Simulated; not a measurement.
# Formation energy of O_i in Ga₂O₃

An O interstitial, placed in a void with 4 neighbours (O_i) in Ga₂O₃ (R3̄c), in a supercell of 80 atoms, by PBEsol. Zero on the horizontal axis is the valence edge.

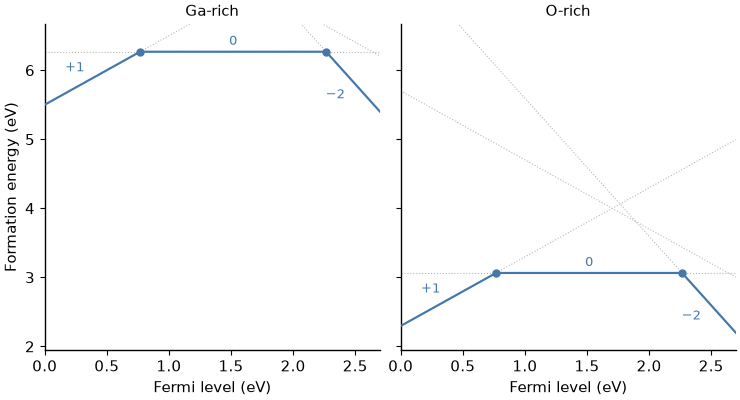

From the valence edge to the conduction edge the lowest charge state goes +1 → 0 → −2. The transition levels are ε(+1/0) = 0.77 eV and ε(0/−2) = 2.27 eV, counted from the valence edge. −1 is never the lowest state: the defect goes from 0 straight to −2, which is called negative-U behaviour. Going from Ga-rich to O-rich conditions lowers all formation energies by 3.20 eV and leaves the transition levels where they are. Dotted lines continue the other charge states. Compounds other than the host aren't considered in these limits. Charge states from +1 to −2 were run. Only this site was run; in some charge states another one may be lower. The corrections for finite cell size reach 0.26 eV. The gap of 2.70 eV is that of PBEsol, which is as a rule too small; with a hybrid functional levels can move by several tenths of an eV too.

Unless a measurement is named, the values are calculated.

Wall times in the study that this comes from, which may hold more runs than are used here, all on 4 threads of Arm Neoverse V2, shared host:

| run | level | formula | atoms | charge | k-mesh | cutoff | runs | wall time |
| --- | --- | --- | --- | --- | --- | --- | --- | --- |
| relaxation of atoms | PBEsol | Ga32O49 | 81 | -2 to 0 | 1×1×1 | 420 eV | 2 | 3.5 to 4.5 min each |
| relaxation of atoms | PBEsol, spin-polarised | Ga32O49 | 81 | -2 to +1 | 1×1×1 | 420 eV | 4 | 5.1 to 14 min each |
| relaxation of atoms and bands | PBEsol | Ga2O3 | 10 | 0 | 2×2×2 | 420 eV | 1 | 5.6 s |
| SCF, from a saved state | PBEsol | Ga32O49 | 81 | -2 to 0 | 2×2×2 | 420 eV | 6 | 2 to 3.5 min each |
| SCF and fields at the nuclei, from a saved state | PBEsol, spin-polarised | Ga32O49 | 81 | -2 to +1 | 2×2×2 | 420 eV | 4 | 4.3 to 5 min each |
| SCF and bands | PBEsol | Ga2O3 | 10 | 0 | 4×4×4 | 420 eV | 1 | 5.7 s |
| place-levels (post-processing) | PBEsol | Ga32O49 | 81 | 0 | – | – | 1 | 0.63 s |

Each time is that of one step. Some steps read the files of earlier runs, which need not all be listed here.
